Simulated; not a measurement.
## CH4Cl2OSi: single-point calculation

- system: CH4Cl2OSi
- method: RHF-MP2, frozen core/def2-QZVPP

The geometry comes from this level: PBE0-D4/def2-TZVP.

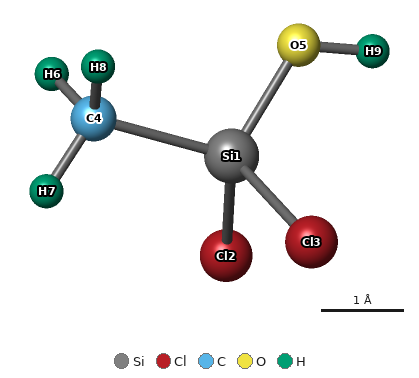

**Figure 1.** The structure as given in the input (ball-and-stick view, seen at a tilt; atoms are numbered from 1 in the order of the input). Bond lengths as drawn: Cl–Si 2.05 Å, C–H 1.09 Å, C–Si 1.84 Å, H–O 0.96 Å and O–Si 1.63 Å.

**Input**
```yaml
crystal:
  periodic: [false, false, false]
  atoms:
    - {symbol: Si, position_ang: [-1.419483, 0.784072, -0.576769]}
    - {symbol: Cl, position_ang: [-1.260945, -1.144512, -1.257964]}
    - {symbol: Cl, position_ang: [-2.961564, 1.642263, -1.622741]}
    - {symbol: C, position_ang: [0.147166, 1.705852, -0.844108]}
    - {symbol: O, position_ang: [-1.758557, 0.784777, 1.013463]}
    - {symbol: H, position_ang: [0.959915, 1.226609, -0.294477]}
    - {symbol: H, position_ang: [0.402527, 1.724059, -1.904673]}
    - {symbol: H, position_ang: [0.039813, 2.733306, -0.490311]}
    - {symbol: H, position_ang: [-2.549752, 0.336063, 1.316962]}
basis:
  gaussian: {orbitals: "def2-QZVPP.json"}
correlation: {method: mp2}
```

Command:
```bash
dft run in.yaml --threads 4 --pin off --events-out ev --progress --plain --max-ram 66560MiB --backend cuda --devices 0, --max-vram 37GiB
```

**What the program printed**
```
Functional definition: HF
  name "HF"
  cite "Fock, Z. Phys. 61, 126 (1930) doi:10.1007/BF01340294"
  parent pbe
  exchange = exact_x
  correlation = 0
2636 factors; integrals over basis functions are off by at most 7.4e-4 eV
mean field evaluation 1: about -36005.2034 eV, gradient 4.3e1 eV
mean field evaluation 2: about -36005.3612 eV, gradient 4.3e1 eV
mean field evaluation 4: about -36009.0051 eV, gradient 3.8e0 eV
mean field evaluation 8: about -36009.0569 eV, gradient 2.4e-1 eV
mean field -36009.05714916 eV, -1323.3084424160 hartree, gradient 3.0e-6 eV, S^2 0.000000; 0 other end points of the search recorded, 0 dependent functions left out
17 core orbitals not correlated: weight in the atoms' cores, before any rotation towards them, 1.000 or more for the frozen orbitals, at most 0.000 for the correlated occupied ones
reference -36009.05714916 eV, -1323.3084424160 hartree; 16, 16 occupied and 411, 411 virtual orbitals, 2636 factors
second order -26.98486538 eV of doubles, -0.00000000 eV of singles
Total energy: -36036.04201453 eV, -1324.3001179276 hartree
```

**Key numbers**

```tsv
quantity	value
outcome	converged
total energy	−36036.0420 eV
mean-field energy	−36009.0571 eV
SCF solution under orbital rotations	stable
hardware	4 CPU threads and a GPU, shared host
wall time	6 s (CPU time 7.8 s)
peak memory	0.92 GiB
```

Hardware used: one NVIDIA H100 GPU, with 4 threads of AMD EPYC 7R13. The machine and GPU were shared, and the program was a development build.
